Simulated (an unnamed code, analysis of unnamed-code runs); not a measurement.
# Zn_i (4-fold void) in Li2ZnCl4 (Fd-3m), charge −1, part 2 of 2

Wanted: the geometry of Zn_i (4-fold void) at charge −1 in Li2ZnCl4 (Fd-3m), and the states that it brings. We take a cell of 56 host atoms with 1 Zn put in.

unnamed code; plane-wave PAW DFT, PBEsol; relaxation and single points of a defect supercell at fixed charge in a uniform background.

So far: Set-up; Relaxing the atoms, PBEsol.

**2. Relaxing the atoms, PBEsol (continued)**

Level of this step: plane-wave PAW DFT, PBEsol; relaxation of all atoms of a defect supercell at fixed charge in a uniform background; PAW set soft_1 (unnamed code).

Relaxation path:

```csv
step,energy less that of the first step (eV),largest force component (eV/Å)
1,0.0000,3.4598
2,-1.3856,1.8061
3,-2.1548,0.3908
4,-2.3839,0.2472
5,-2.4401,0.2054
6,-2.4635,0.0897
7,-2.4765,0.0408
8,-2.4782,0.0126
9,-2.4787,0.0048
```

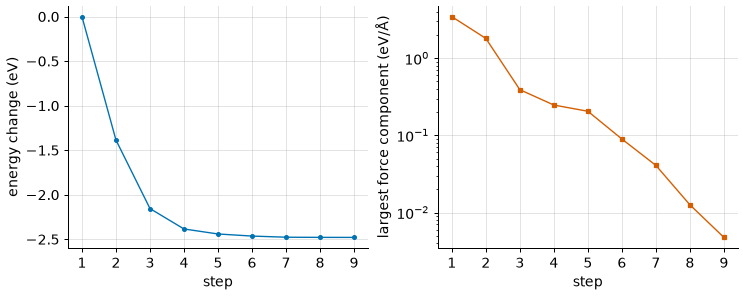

Energy and largest force along the relaxation.

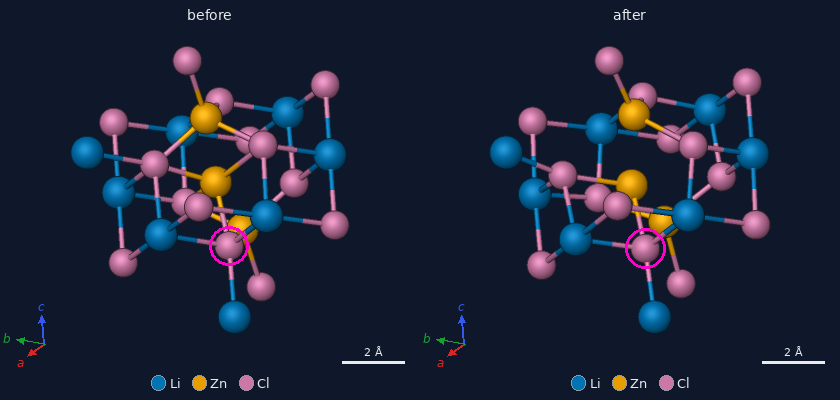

Before and after: the atoms that start within 5 Å of the centre. Cl49, which moves most, is ringed if it is among them.

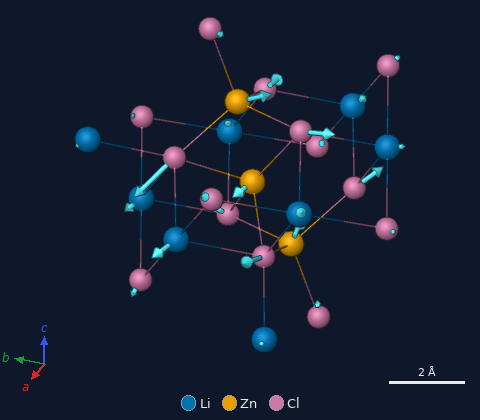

Displacements in the relaxation from the typed sites near the centre, exaggerated, the mean shift taken out; the longest in the cell stands for 0.54 Å.

The atoms that moved most (Å, from the sites as typed, ahead of the random displacement, the mean shift of all atoms taken out):

```csv
atom,dx,dy,dz,length
Cl49,-0.308,0.336,-0.298,0.544
Cl46,0.303,0.293,-0.331,0.536
Cl33,0.262,0.122,0.223,0.365
Cl31,-0.260,-0.221,-0.121,0.362
Cl53,-0.108,-0.225,0.196,0.318
Cl41,0.108,-0.194,0.222,0.314
Zn21,0.041,-0.112,0.287,0.310
Zn18,-0.040,-0.286,0.109,0.309
```

The largest force component ends at 0.0048 eV/Å, within the tolerance of 0.01 eV/Å. The energy fell by 2.48 eV, counted from the randomly displaced start.

Neighbours of Zn57 at the end:

```csv
atom,distance (Å)
Zn21,2.362
Zn18,2.365
Cl49,2.404
Cl46,2.406
Cl31,2.974
Cl33,2.979
Li10,3.195
Cl53,3.412
Cl41,3.413
Li3,3.457
Li6,3.460
```

**3. Single point**

This run also reports how far each state near the gap is spread, and the spin density at the nuclei.

qm1_M1.point/input.yaml reads:

```yaml
crystal:
  checkpoint: "../qm1_M1.relax_smeared.run"
  host: checkpoint
total_charge: -1
basis:
  ecutwfc: 420
  xc_grid: 2
hamiltonian:
  xc: pbesol
  pseudopotentials: { kind: paw, paw: { folder: soft_1 }, xc_functional: pbe }
kpoints:
  mp_grid: { grid: [1, 1, 1] }
magnetization:
  spin_polarized: true
  initial_magnetization: 1
  spin_locking: { lock_magnetization: hard }
scf:
  occupations: { method: fermi_dirac, width: 0.01 }
  max_iter: 60
output:
  forces: true
  eigenvalues: true
  charged_corrections:
    epsilon: 3.24
    static_epsilon: 8.04
    defect_position: [0.125, 0.408707, 0.341293]
  eigenstates: { localisation: true }
  populations: true
  efg: {}
  band_densities: [{ bands: [v1, v1] }, { bands: [c1, c1] }]
  write_density: true
  write_potential: true
  volumetric_format: npy
  elf: true
checkpoint:
  read: "../qm1_M1.relax_smeared.run"
  write: "../qm1_M1.point.run"
  compress: false
  write_wavefunctions: false
  write_every: 100000
```

On the command line:

```console
$ dft run input.yaml --threads 4 --pin off --max-ram 7536MiB --backend cpu --events-out ev --progress --plain --runs-dir out
```

Numbers of over 12 decimals in the logs are rounded to 6 here.

Log:

```text
[...]
crystal.checkpoint: the structure is that of <dir>, a `relax` run, at its step 9: its result, under pbesol at a charge of -1 e; 57 atoms read, 0 with a starting moment; crystal.structure_sha256 for this input is
[...]
Crystal: 57 atoms, lattice volume = 1071.315 Å³
Basis set: ecut = 420 eV, 20863 PW (Γ), exchange–correlation on 144×144×144 points (8 copies of the dense FFT grid, shifted against one another)
Bands: 248, of which v1, the nominal top of the filled ones, is band 191 counted from 1 (190 counted from 0)
Symmetry: 1 space group operations
[...]
k-points: 1
[...]
Stability of the state it starts from, as read at its close in the collinear treatment: not read negative (Ritz values of 1 − χ₀K, real part plus size of imaginary part, from 1.1 to 1.5, by its mixing steps under no symmetry); [...]
Starting moments: Σ|m| = 1 μB on 57 of 57 sites; this step starts from the density that it was given
[...]
SCF iter   1: F=—  HF=-66798.622845 eV  |F-HF|=—  |Δ(HF+E_count)|=         —  Δρ=1.07e-6 (↑1.02e-6 ↓1.07e-6)  dr2=3.11e-8  dr2_m=6.89e-11  M=1.000 μB ∫|m|=1.079 μB  β_m=0.30  ethr=2.58e-11  ⟨swp⟩=4.5  Hψ=1212  notcnv=0
[...]
SCF iter   2: F=-66798.622845 eV  HF=-66798.622845 eV  |F-HF|=3.20e-10  |Δ(HF+E_count)|=   9.11e-9  Δρ=3.87e-7 (↑3.54e-7 ↓3.87e-7)  dr2=6.60e-9  dr2_m=3.87e-11  M=1.000 μB ∫|m|=1.079 μB  ethr=8.16e-12  ⟨swp⟩=8.0  Hψ=2721  notcnv=0
SCF 1 converged in 2 iterations: F = -66798.622845 eV  dr2 = 6.60e-9
[...]
SCF converged after 2 iterations
[...]
Magnetization: 1.0000 μB (191.0000 up, 190.0000 down)
Absolute magnetization: 1.0900 μB (∫|ρ↑−ρ↓|, with the PAW one-centre terms)
[...]
Per-site moments (μB) at R_I (Å): [(0.00107752, 0.986967), (0.00136641, 1.028848), (0.000849784, 0.988545), [... 54 left out ...]
Free energy (F): -66798.622845 eV
[...]
Internal energy: -66798.622845 eV  (E = F + TS)
E sigma→0 (E₀):  -66798.622845 eV
Fermi energy:    5.689199 (↑ 6.234913, ↓ 5.254391) eV
[...]
--- Forces (eV/Å), atoms counted from 1 ---
  atom   1  Li    -0.00003191     0.00088849     0.00070724
  atom   2  Li     0.00237389     0.00071059    -0.00161772
  [... 7 atoms left out ...]
  atom  10  Li    -0.00085887     0.00061709     0.00087305
  [... 7 atoms left out ...]
  atom  18  Zn     0.00139113     0.00166158    -0.00103703
  [... 2 atoms left out ...]
  atom  21  Zn    -0.00047859     0.00240365    -0.00015842
  [... 9 atoms left out ...]
  atom  31  Cl     0.00032367    -0.00205775    -0.00015943
  [... 1 atom left out ...]
  atom  33  Cl    -0.00475109    -0.00257277    -0.00200949
  [... 7 atoms left out ...]
  atom  41  Cl    -0.00028093    -0.00074067    -0.00218918
  [... 4 atoms left out ...]
  atom  46  Cl     0.00046482    -0.00351426    -0.00163941
  [... 2 atoms left out ...]
  atom  49  Cl     0.00237647    -0.00229102     0.00366845
  [... 3 atoms left out ...]
  atom  53  Cl     0.00174320     0.00343981    -0.00186397
  [... 3 atoms left out ...]
  atom  57  Zn     0.00150652     0.00200589    -0.00083931
  max |Σ_I F_I| component: 1.38e-5 eV/Å
--- PAW observables at the nuclei: V_zz in 10²¹ V/m², potentials from the cell's mean, atoms counted from 1 ---
  [... 18 lines on atoms farther from the defect left out ...]
  atom  10  Li V_zz =    +0.064563   η = 0.6481   by run symmetry: allowed
            electrostatic potential = -166.159813 V   contact ρ = 92.910088 e/Å³   contact ρ_s (e/Å³): all electrons -0.001193, valence -0.001147
  [... 14 lines on atoms farther from the defect left out ...]
  atom  18  Zn V_zz =    +6.257912   η = 0.8598   by run symmetry: allowed
[...]
atom  21  Zn V_zz =    +6.268817   η = 0.8692   by run symmetry: allowed
[...]
atom  31  Cl V_zz =    +5.445514   η = 0.1612   by run symmetry: allowed
[...]
atom  33  Cl V_zz =    +5.377629   η = 0.1532   by run symmetry: allowed
[...]
atom  41  Cl V_zz =    +7.819074   η = 0.1054   by run symmetry: allowed
[...]
atom  46  Cl V_zz =    +5.665355   η = 0.0601   by run symmetry: allowed
[...]
atom  49  Cl V_zz =    +5.675159   η = 0.0790   by run symmetry: allowed
[...]
atom  53  Cl V_zz =    +7.756932   η = 0.1085   by run symmetry: allowed
[...]
atom  57  Zn V_zz =    +5.907146   η = 0.6628   by run symmetry: allowed
[...]
--- Charged-cell corrections in eV (Makov–Payne, q = -1.000 e, ε = 3.240 of the electrons, 8.040 with the ions) ---
[...]
E_corr1          = +0.616182  (monopole, q²α_M/2εL)
  F Makov-Payne    = n/a  (the rows are of the electrons' constant alone; dft place-levels tells what screens the charge)
[...]
--- Band table (eV) ---
[...]
--- Löwdin populations: 57 sites ---
  site symbol       q [e]    m [muB]
     0     Li      2.3600    -0.0002
     1     Li      2.3523     0.0002
  [... 7 atoms left out ...]
     9     Li      2.3582     0.0000
  [... 7 atoms left out ...]
    17     Zn     11.0166     0.2606
  [... 2 atoms left out ...]
    20     Zn     11.0201     0.2577
  [... 9 atoms left out ...]
    30     Cl      7.6256     0.0362
  [... 1 atom left out ...]
    32     Cl      7.6264     0.0351
  [... 7 atoms left out ...]
    40     Cl      7.6173     0.0329
  [... 4 atoms left out ...]
    45     Cl      7.6314     0.0187
  [... 2 atoms left out ...]
    48     Cl      7.6318     0.0177
  [... 3 atoms left out ...]
    52     Cl      7.6179     0.0322
  [... 3 atoms left out ...]
    56     Zn     11.2615    -0.0069
  spilling = 0.007448 (of n_electrons = 381.000000)
--- Band densities, each state counted as filled ---
  window                                       electrons  max residual (eV)  cut levels
  bands: [v1, v1]                    1.000000 + 1.000000             4.9e-5           0
  bands: [c1, c1]                    1.000000 + 1.000000             2.8e-5           0
```

The job ended after 18 s (4 threads of Arm Neoverse V1, shared host; peak memory 1.6 GiB).

States next to the filling edge at the first k-point, on the run's own zero (eigenstates.tsv). The participation number counts the atoms that a state is spread over, of 57; bands count from 0.

```csv
spin,band,energy (eV),occupation,participation,largest share on,share
down,184,2.166,1.00,21.0,Cl53,0.12
down,185,2.196,1.00,20.3,Cl49,0.08
down,186,2.304,1.00,37.7,Cl52,0.04
down,187,2.388,1.00,33.2,Cl47,0.06
down,188,2.407,1.00,33.6,Cl28,0.05
down,189,4.688,1.00,8.1,Zn57,0.28
down,190,5.821,0.00,10.9,Zn18,0.19
down,191,6.948,0.00,35.4,Zn57,0.06
down,192,7.489,0.00,33.3,Zn22,0.06
down,193,8.043,0.00,15.1,Zn18,0.15
down,194,8.380,0.00,16.8,Zn19,0.16
up,185,2.188,1.00,20.4,Cl49,0.08
up,186,2.295,1.00,37.7,Cl52,0.04
up,187,2.377,1.00,33.6,Cl47,0.06
up,188,2.397,1.00,34.1,Cl28,0.05
up,189,4.519,1.00,8.5,Zn57,0.27
up,190,5.557,1.00,10.3,Zn18,0.19
up,191,6.912,0.00,35.0,Zn57,0.07
up,192,7.421,0.00,32.8,Zn22,0.06
up,193,7.955,0.00,15.6,Zn18,0.14
up,194,8.360,0.00,17.9,Zn19,0.15
up,195,8.389,0.00,17.3,Zn23,0.16
```

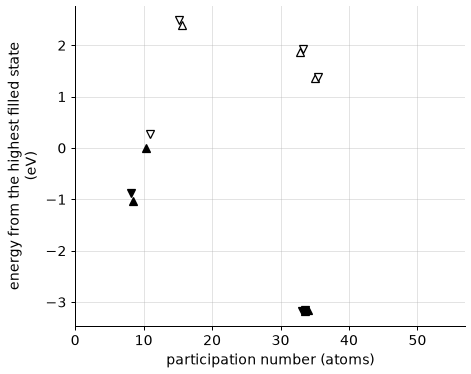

States next to the filling edge at the first k-point: energy against spread. Filled marks are occupied, open marks empty; triangles up and down are the spins.

Under PBEsol at the zone centre alone, the highest filled state is spin up, spread over 10 of 57 atoms, and the lowest empty one, 0.26 eV above it, is spin down, spread over 11 of 57 atoms.

Löwdin populations of the atoms near the centre, and their excess over far atoms of the same element, which can also hold differences between inequivalent host sites (the log counts sites from 0):

```csv
atom,distance from the centre (Å),electrons,excess
Zn57,0.23,11.262,0.635
Zn21,2.27,11.020,0.394
Zn18,2.28,11.017,0.390
Cl46,2.56,7.631,0.031
Cl49,2.56,7.632,0.031
Cl31,2.92,7.626,0.025
Cl33,2.92,7.626,0.026
Cl53,3.22,7.618,0.018
```

The largest moments in the atoms' spheres: Zn18 0.09, Zn21 0.09, Zn57 0.04, Cl31 0.03, Cl33 0.03, Cl41 0.03 μB.

Contact couplings A = (2/3) μ0 ge μB gN μN ρs / (2S h), for each element's most abundant magnetic isotope:

```csv
atom,isotope,distance from the centre (Å),contact spin density (e/Å³),A (MHz)
Zn18,67Zn,2.28,15.2,630.1
Zn21,67Zn,2.27,15.0,621.5
Cl31,35Cl,2.92,0.856,55.6
Cl33,35Cl,2.92,0.827,53.8
Zn57,67Zn,0.23,-1.12,-46.5
Zn19,67Zn,5.97,1.05,43.5
Zn23,67Zn,5.97,1.02,42.4
Cl41,35Cl,3.22,0.626,40.7
Zn20,67Zn,5.33,0.977,40.6
Zn17,67Zn,5.62,0.959,39.8
```

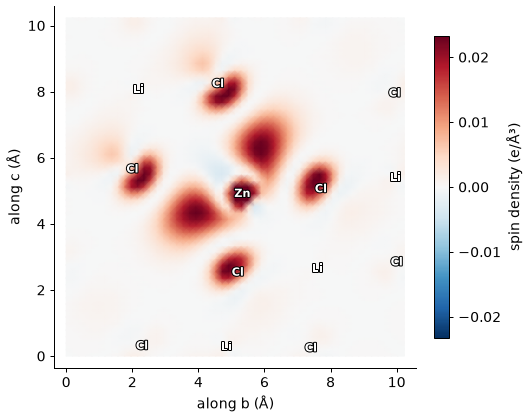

Spin density in the bc plane at fractional x = 0.125, through the centre, with atoms of Li and Cl and Zn within 0.45 Å of it.

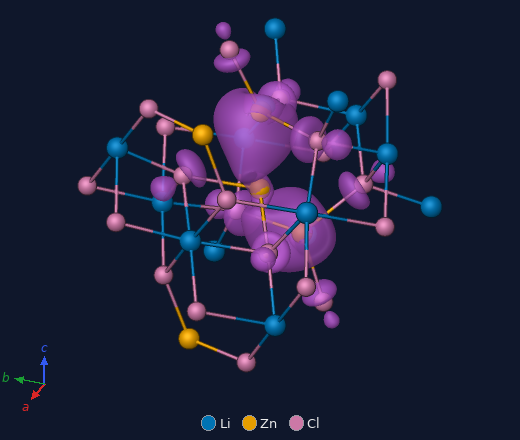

Surfaces of spin density = ±0.011 e/Å³, which hold about 50 % of the integral of its size. The two colours are the two signs. Atoms within 5.5 Å of the centre are drawn.

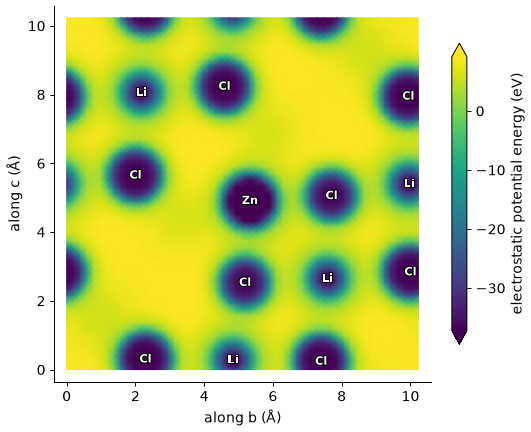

Electrostatic potential energy in the bc plane at fractional x = 0.125, through the centre, with atoms of Li and Cl and Zn within 0.45 Å of it. With pseudopotentials it is smooth inside the atoms' cores, unlike the true potential.

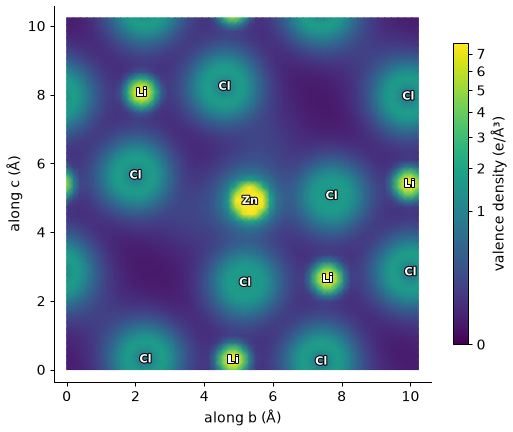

Valence density in the bc plane at fractional x = 0.125, through the centre, with atoms of Li and Cl and Zn within 0.45 Å of it. It is the smooth field of the valence electrons, not physical close to the nuclei. The colour scale is stretched toward low values.

**4. Results**

* charge: −1
* total moment: 1.00 μB, locked in the input
* energy gained in the first finished relaxation of this state as set up: 2.48 eV, from the start as set up
* largest displacement from the places given at the start: 0.54 Å
* neighbours of Zn57: Zn 2.36, Zn 2.37, Cl 2.40, Cl 2.41, Cl 2.97, Cl 2.98 Å
* highest filled state at the first k-point: spin up, spread over 10 of 57 atoms
* lowest empty state at the first k-point: 0.26 eV above it, spin down, spread over 11 of 57 atoms
* largest contact hyperfine coupling: 630 MHz (67Zn, Zn18)

What this shows: At charge −1 the cell relaxes by 2.48 eV from its start (a figure that depends in part on that start) in its first finished relaxation; after the last one (PBEsol) atoms stand up to 0.54 Å from the places given at the start; at the first k-point the highest filled state is spread over 10 of 57 atoms and the lowest empty one lies 0.26 eV above it. The energy fell by 2.479 eV from the randomly displaced start; against the sites as typed, Cl49 ends farthest off, by 0.54 Å, once the mean shift is taken out. What this leaves open: sampling at the zone centre alone can move energies of charged and open-shell states by tenths of an eV or more in cells of this size; PBEsol makes the gap too small and tends to spread out bound carriers.

[Logs are printed without paths, hosts, clocks, repeated set-up lines and the standing remarks that a program may print on its own settings, such as how far it seeks lower states.]

[Hosts, paths, dates, database ids (printed as entryN), source tags and the programs' standing remarks are cut or masked in the printed files.]

[A defect's name tells the site on which it was built; relaxed atoms can leave that site.]

[For some hosts the program warned that the k-mesh of the response run may be too coarse for force constants and the static dielectric constant; such warnings are not shown here.]
